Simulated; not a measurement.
Single-point calculation, with input and output: Ta

Ta (slab, 6 atoms in the cell), computed with DFT PBE, scalar-relativistic, plane waves, PAW, PAW set soft_1, no spin polarisation.

The structure derives from an entry of the Crystallography Open Database. Figures and captions count atoms from 1; the log counts them from 0 in places.

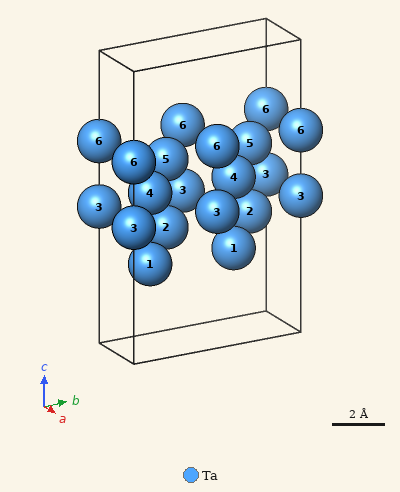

Fig. 1: The structure as given in the input (spheres-only view of the 1 × 2 repeat of the cell, with the vacuum cut short, seen slightly off an axis; atoms are numbered from 1 in the order of the input). An atom can appear more than once, as a periodic image.

### Key numbers

```csv
quantity,value
outcome,converged
electrons treated,78
free energy,−59592.5530 eV
"work function, top face",3.59 eV
"work function, bottom face",3.43 eV
Fermi energy,2.172 eV
gap on the k-point mesh,none (metallic)
work function (upper face),3.59 eV
largest force (length of the vector),1.905 eV/Å
hardware,"1 thread of Intel Xeon (Granite Rapids), 64 GiB of memory available, shared host"
wall time,8.5 s
peak memory,0.57 GiB
```

### Remarks

Spin–orbit coupling is left out, which matters for Ta.

### The input
```yaml
crystal:
  lattice:
    - [4.6937283337, 0.0, 0.0]
    - [-2.3468641669, 4.0648879755, 0.0]
    - [0.0, 0.0, 22.4881920917]
  atoms:
    - { symbol: Ta, position: [0.6666666667, 0.3333333333, 0.1778711238] }
    - { symbol: Ta, position: [0.3333333333, 0.6666666667, 0.2204758507] }
    - { symbol: Ta, position: [0.0, 0.0, 0.2630805777] }
    - { symbol: Ta, position: [0.6666666667, 0.3333333333, 0.3023661487] }
    - { symbol: Ta, position: [0.3333333333, 0.6666666667, 0.3395087724] }
    - { symbol: Ta, position: [0.0, 0.0, 0.3774510666] }
basis:
  ecutwfc: 420
kpoints:
  mp_grid: { grid: [6, 6, 1] }
hamiltonian:
  xc: pbe
  pseudopotentials: { kind: paw, paw: { folder: soft_1 } }
scf:
  occupations: { method: gaussian, width: 0.1 }
output:
  forces: true
  eigenvalues: true
efield:
  axis: 3
  dipole_correction: true
  ramp_width: 0.04
```

Launch command:
```bash
dft run input.yaml --threads 1 --pin off --max-ram 3072MiB --backend cpu --events-out ev --progress --plain --runs-dir out
```

### Log
```
Engine: dft, x86_64-unknown-linux-gnu
Pseudopotentials: kind: paw
Pseudopotential: Ta, paw, valence charge 13, recommended cutoff 420 eV (normal), [file]
Functional definition: PBE
  parameter kappa = 0.804
  parameter beta = 0.06672455060314922
  exchange = pbe_x(kappa = kappa, mu = beta*pi^2/3)
  correlation = pbe_c(beta = beta)
Crystal: 6 atoms, lattice volume = 429.063 Å³
Basis set: ecut = 420 eV, 8337 PW (Γ), exchange–correlation on 64×64×320 points (8 copies of the dense FFT grid, shifted against one another)
Bands: 47, of which v1, the nominal top of the filled ones, is band 39 counted from 1 (38 counted from 0)
Symmetry: 6 space group operations
Space group: P3m1 (ITA 156), of the structure as read, at distance tolerance 7.5e-5 Å
k-points: 7 of 36 (time reversal used)
Non-local potential: Ta, projectors of the file, l = 0: 3, l = 1: 2, l = 2: 2, l = 3: 1
PAW form: soft (Blöchl's): semilocal exchange-correlation on the pseudo side does not see the compensation charge
PAW one-centre angular grid: Ta, 590 points (default); XC on 64 Gauss nodes
Initial density: superposition of atomic densities (neutral atoms: chi_scale 0, normalization atom)
Initial wavefunctions: pseudopotential atomic-orbital guess
Functional: x = pbe(κ = 0.804, μ = 0.2195149727645171), c = pbe(β = 0.06672455060314922)
SCF iter   1: F=—  HF=-59599.024284 eV  |F-HF|=—  |Δ(HF+E_count)|=         —  Δρ=3.80e-2  dr2=5.08e1  ethr=3.10e-3  p=-0.000 e·Å  D=-4.20e-7 V/Å  ΔV_dip=0.00 eV  dr2_dipole=1.08e0  V_vac-E_F(+/−)=6.99/6.99 eV  ⟨swp⟩=9.0  Hψ=1622  notcnv=0
efield: sawtooth ramp at fractional position 0.7577 (placed from the atoms, in the widest stretch of the axis that holds none; the zero of the levels goes with the place), width 0.0400; the density the first Hamiltonian is built on has a dipole p = -0.000 e·Å; the dipole correction subtracts the counter field D = -4.20e-7 V/Å, which shifts the + side's vacuum level by +0.00 eV against the − side's; the planar-averaged density in the ramp window peaks in size at 9.7e-7 e/Å³
preconditioner: auto → LDOS  [metal: Δε(μ)=0.041 eV  Ē_g=4.108 eV  σ=0.100 eV  W_gap=0.22  n_scr=68 (ndim 8)  ℏωp=9.8 eV  f_vac=0.626  D(μ)=4.64/eV (n_scr^D=10)  β→1.0]
SCF iter   2: F=—  HF=-59605.963838 eV  |F-HF|=—  |Δ(HF+E_count)|=    6.94e0  Δρ=7.36e-2  dr2=2.51e2  ethr=3.10e-3  p=0.144 e·Å  D=6.06e-2 V/Å  ΔV_dip=-1.36 eV  dr2_dipole=6.80e0  V_vac-E_F(+/−)=-0.08/1.29 eV  ⟨swp⟩=14.4  Hψ=2105  notcnv=0  defer=14  recentre
SCF iter   3: F=—  HF=-59594.150981 eV  |F-HF|=—  |Δ(HF+E_count)|=    1.18e1  Δρ=1.92e-2  dr2=1.39e1  ethr=3.10e-3  p=0.030 e·Å  D=1.27e-2 V/Å  ΔV_dip=-0.29 eV  dr2_dipole=8.97e-2  V_vac-E_F(+/−)=5.46/5.75 eV  ⟨swp⟩=7.9  Hψ=1410  notcnv=0  defer=10
SCF iter   4: F=—  HF=-59592.651747 eV  |F-HF|=—  |Δ(HF+E_count)|=    1.50e0  Δρ=5.20e-3  dr2=9.35e-1  ethr=3.10e-3  p=-0.204 e·Å  D=-8.62e-2 V/Å  ΔV_dip=1.94 eV  dr2_dipole=2.01e-1  V_vac-E_F(+/−)=5.82/3.90 eV  ⟨swp⟩=5.4  Hψ=582  notcnv=0  defer=15
SCF iter   5: F=—  HF=-59592.588119 eV  |F-HF|=—  |Δ(HF+E_count)|=   6.36e-2  Δρ=2.85e-3  dr2=2.91e-1  ethr=1.20e-3  p=-0.132 e·Å  D=-5.56e-2 V/Å  ΔV_dip=1.25 eV  dr2_dipole=7.66e-4  V_vac-E_F(+/−)=5.23/3.99 eV  ⟨swp⟩=4.3  Hψ=472  notcnv=0  defer=13
SCF iter   6: F=—  HF=-59592.552742 eV  |F-HF|=—  |Δ(HF+E_count)|=   3.54e-2  Δρ=7.95e-4  dr2=1.14e-2  ethr=3.73e-4  p=-0.059 e·Å  D=-2.47e-2 V/Å  ΔV_dip=0.56 eV  dr2_dipole=1.31e-3  V_vac-E_F(+/−)=4.07/3.52 eV  ⟨swp⟩=2.4  Hψ=451  notcnv=0  defer=13
SCF iter   7: F=—  HF=-59592.553019 eV  |F-HF|=—  |Δ(HF+E_count)|=   2.77e-4  Δρ=4.49e-4  dr2=3.11e-3  ethr=1.46e-5  p=-0.023 e·Å  D=-9.55e-3 V/Å  ΔV_dip=0.21 eV  dr2_dipole=3.09e-4  V_vac-E_F(+/−)=3.67/3.46 eV  ⟨swp⟩=3.1  Hψ=484  notcnv=0  defer=12
SCF iter   8: F=—  HF=-59592.552847 eV  |F-HF|=—  |Δ(HF+E_count)|=   1.72e-4  Δρ=1.21e-4  dr2=3.33e-4  ethr=3.99e-6  p=-0.015 e·Å  D=-6.48e-3 V/Å  ΔV_dip=0.15 eV  dr2_dipole=2.92e-5  V_vac-E_F(+/−)=3.57/3.42 eV  ⟨swp⟩=2.0  Hψ=431  notcnv=0  defer=12
SCF iter   9: F=—  HF=-59592.552844 eV  |F-HF|=—  |Δ(HF+E_count)|=   2.62e-6  Δρ=5.87e-5  dr2=1.39e-4  ethr=4.26e-7  p=-0.015 e·Å  D=-6.37e-3 V/Å  ΔV_dip=0.14 eV  dr2_dipole=6.44e-6  V_vac-E_F(+/−)=3.56/3.42 eV  ⟨swp⟩=2.0  Hψ=423  notcnv=0  defer=12
SCF iter  10: F=—  HF=-59592.552852 eV  |F-HF|=—  |Δ(HF+E_count)|=   7.69e-6  Δρ=2.89e-5  dr2=2.88e-5  ethr=1.78e-7  p=-0.017 e·Å  D=-7.36e-3 V/Å  ΔV_dip=0.17 eV  dr2_dipole=8.76e-7  V_vac-E_F(+/−)=3.59/3.43 eV  ⟨swp⟩=2.1  Hψ=413  notcnv=0  defer=12
SCF iter  11: F=—  HF=-59592.553026 eV  |F-HF|=—  |Δ(HF+E_count)|=   1.74e-4  Δρ=7.38e-6  dr2=1.20e-6  ethr=3.69e-8  p=-0.017 e·Å  D=-7.37e-3 V/Å  ΔV_dip=0.17 eV  dr2_dipole=8.35e-9  V_vac-E_F(+/−)=3.59/3.42 eV  ⟨swp⟩=2.0  Hψ=424  notcnv=0  defer=12
SCF iter  12: F=-59592.553026 eV  HF=-59592.553026 eV  |F-HF|=1.63e-8  |Δ(HF+E_count)|=   6.96e-8  Δρ=2.10e-6  dr2=8.64e-8  ethr=1.28e-10  p=-0.018 e·Å  D=-7.39e-3 V/Å  ΔV_dip=0.17 eV  dr2_dipole=1.17e-8  V_vac-E_F(+/−)=3.59/3.42 eV  ⟨swp⟩=20.3  Hψ=2140  notcnv=0
SCF 1 converged in 12 iterations: F = -59592.553026 eV  dr2 = 8.64e-8
  greatest PAW one-centre occupation: 0.999 electrons in one spin orbital (limit 2), on the Ta atom at site 3 (counted from 0), in its partial waves of l = 0
```

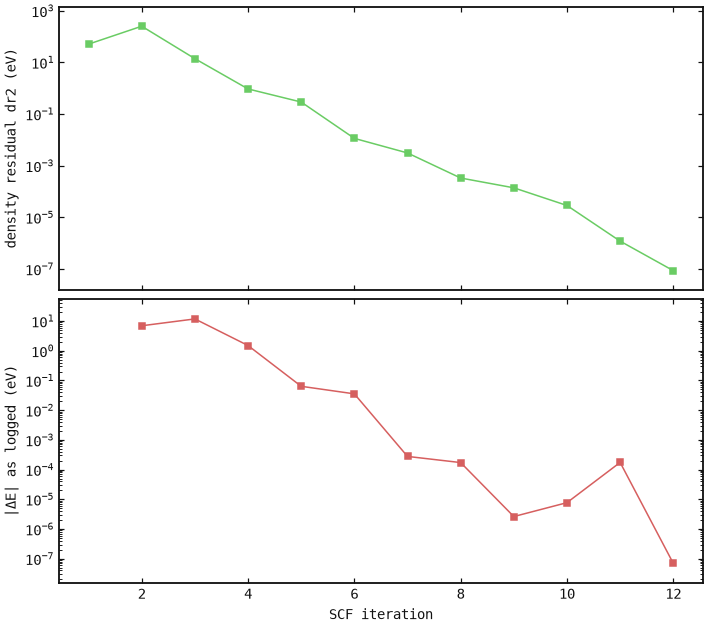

Fig. 2: Convergence of the self-consistent field: density residual dr2 and size of the energy change against the SCF iteration. The residual comes down, with one marked jump up, by a factor of about 5, at step 2.

```
SCF converged after 12 iterations
Free energy (F): -59592.553026 eV
Harris-Foulkes:  -59592.553026 eV  (|F-HF|=1.63e-8)
Internal energy: -59592.524446 eV  (E = F + TS)
E sigma→0 (E₀):  -59592.538736 eV
Entropy (-TS):   -0.028580 eV (-4.763 meV/atom)
Fermi energy:    2.171873 eV
Dipole field:    D = -0.007287 V/Å  (p = -0.017279 e·Å, saw-weighted, corrected)
Work function:   Φ+ = 3.5898 eV   Φ− = 3.4260 eV
Levels:          The Fermi level and band energies are counted from a zero that moves with the ramp; work functions are not
--- Per-component energies (eV) ---
  E_band       = -1919.187167
  E_kinetic    = 2353.735032
  E_local      = -65552.730168  (includes V_loc(G=0)·N_el)
  E_nonlocal   = -65.701506
  E_hartree    = 31676.620686
  E_xc         = -1919.489555
  E_vxc        = -1391.053125  (∫ρ·V_xc dr)
  E_paw        = -49826.725162  (= ΣΔE_a)
  E_vpaw       = -616.746334  (= ΣTr[D̂ρ^β])
  E_aug_tail   = 0.000556  (compensation charges beyond the density's cutoff)
  E_efield     = 0.000063  (sawtooth field / dipole correction)
  E_vefield    = 0.031628  (∫n·V_field dr)
  E_ewald      = 23741.765609
  E_smearing   = -0.028580  (= −TS)
  E_closure    = -0.000000  (closes the sum)
  Σ components = -59592.553026   (vs F -59592.553026, Δ=0.00e0)
--- Forces (eV/Å), atoms counted from 1 ---
  atom   1  Ta     0.00000000    -0.00000000     1.90534849
  atom   2  Ta    -0.00000000     0.00000000    -0.18582874
  atom   3  Ta    -0.00000000    -0.00000000    -1.70331067
  atom   4  Ta     0.00000000    -0.00000000    -0.00702087
  atom   5  Ta    -0.00000000    -0.00000000     0.01191747
  atom   6  Ta    -0.00000000     0.00000000    -0.02136507
  max |Σ_I F_I| component: 2.59e-4 eV/Å
--- Band table (eV; the first three rows and the last of 7) ---
  k-point 0: bands = ["-65.7211", "-65.4280", "-65.2200", "-65.0735", "-64.8745", "-64.8142", "-32.4738", "-32.3732", "-32.1557", "-32.1557", "-32.0111", "-32.0111", "-31.9677", "-31.9677", "-31.7879", "-31.6534", "-31.6534", "-31.6399", "-31.3159", "-31.2218", "-31.2218", "-31.1009", "-31.1009", "-31.0659", "-4.8950", "-2.3256", "-1.1901", "-1.1901", "0.1680", "0.3413", "0.3413", "0.5642", "0.8690", "0.8690", "1.0799", "1.3464", "1.3464", "1.8559", "1.8559", "2.2268", "2.3829", "2.5027", "2.5027", "4.3808", "4.5065", "4.5065", "4.7015"]
  k-point 1: bands = ["-65.7207", "-65.4270", "-65.2171", "-65.0747", "-64.8763", "-64.8156", "-32.4811", "-32.3857", "-32.1921", "-32.1675", "-32.0831", "-32.0551", "-31.8955", "-31.8917", "-31.7982", "-31.6572", "-31.6222", "-31.5640", "-31.3307", "-31.2181", "-31.2180", "-31.1567", "-31.1003", "-31.0592", "-4.5176", "-2.1490", "-1.0846", "-0.9752", "-0.3313", "-0.1863", "0.3293", "0.4348", "0.7152", "0.9333", "1.3607", "1.4537", "1.4779", "1.9820", "2.0388", "2.2935", "2.5465", "2.6113", "2.9389", "4.0867", "4.2792", "4.3865", "4.5732"]
  k-point 2: bands = ["-65.7201", "-65.4251", "-65.2109", "-65.0773", "-64.8801", "-64.8185", "-32.4974", "-32.4150", "-32.2656", "-32.1536", "-32.1221", "-32.0426", "-31.9262", "-31.8471", "-31.7207", "-31.6444", "-31.5551", "-31.5047", "-31.3769", "-31.2602", "-31.2127", "-31.1839", "-31.0991", "-31.0463", "-3.4969", "-1.7775", "-1.2745", "-0.8843", "-0.5607", "-0.3778", "0.3647", "0.4419", "0.4978", "0.9257", "1.2611", "1.3829", "1.4873", "2.0321", "2.0699", "2.5690", "2.7471", "2.8835", "3.2018", "3.7179", "3.8199", "4.2867", "4.5687"]
  k-point 6: bands = ["-65.7196", "-65.4238", "-65.2060", "-65.0792", "-64.8832", "-64.8206", "-32.5029", "-32.4597", "-32.1987", "-32.1304", "-32.1213", "-32.0795", "-31.9342", "-31.8629", "-31.8435", "-31.5838", "-31.5683", "-31.4136", "-31.3823", "-31.2146", "-31.2052", "-31.1899", "-31.1510", "-31.0283", "-1.9335", "-1.8849", "-1.7821", "-0.9367", "-0.6857", "-0.6621", "0.5851", "0.7251", "1.0677", "1.3120", "1.3863", "1.4010", "1.6673", "1.9968", "2.0271", "2.1399", "2.1791", "2.5615", "3.4445", "3.4599", "3.4956", "3.6975", "4.1343"]
```

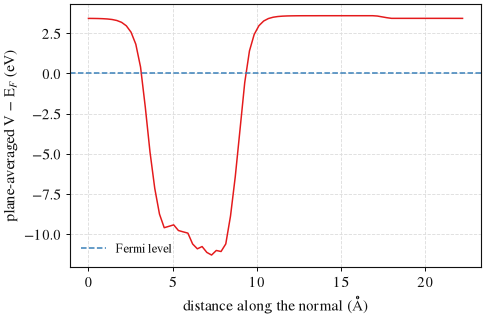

Fig. 3: Plane average of the electrostatic potential energy of an electron across the cell, from the Fermi level. The vacuum level lies 3.59 eV above the Fermi level on the upper side and 3.43 eV on the lower.

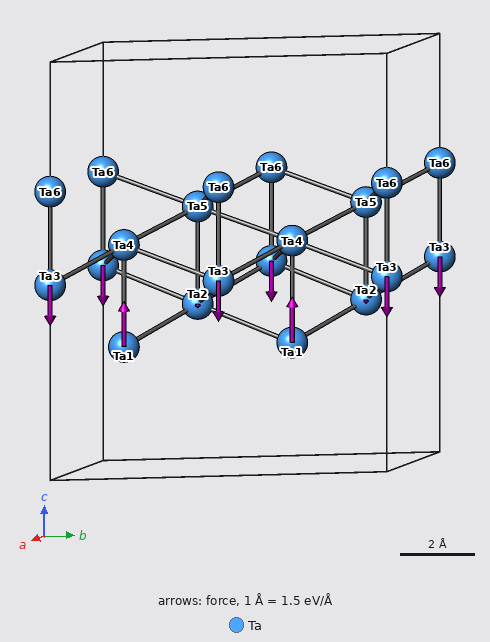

Fig. 4: Forces on the atoms as pink arrows (ball-and-stick view of the 1 × 2 repeat of the cell, with the vacuum cut short, seen slightly off an axis; atoms are numbered from 1 in the order of the input); the smallest are left out. The largest act on Ta1 (1.91 eV/Å); Ta3 (1.70 eV/Å). The geometry is not a stationary point of this energy.
